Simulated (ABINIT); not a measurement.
# BaO₂: electron bands

BaO₂ (space group I4/mmm, No. 139), with a = 3.802 Å and c = 6.779 Å. These bands were computed with LDA in ABINIT (a plane-wave cutoff of 980 eV). Dots are the computed points. Zero is the top of the valence band.

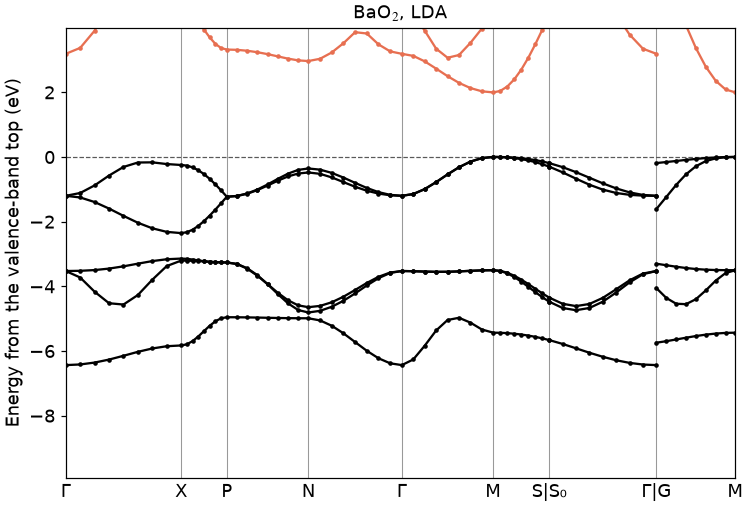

**Where on the path does the valence band peak?** At M.

**Where does the lowest empty state lie?** At M.

**Is the gap on this path direct, and how large is it?** Direct, 2.00 eV.

LDA as a rule gives too small a gap, so the measured one is probably larger. The run leaves out spin–orbit coupling, which splits some of these bands by up to a few tenths of an eV.

Measured cost of this study's runs, whether or not they are used above (ABINIT, LDA, BaO2, 3 atoms, cutoff 36 Ha), all on 4 MPI ranks of Intel Xeon Platinum 8259CL at 2.50GHz (Skylake/Cascade Lake), shared host:

| run | k-mesh | wall time |
| --- | --- | --- |
| SCF | 8×8×8 | 86 s |
| bands | – | 60 s |

Each time is that of one step. Some steps read the files of earlier runs, which need not all be listed here.
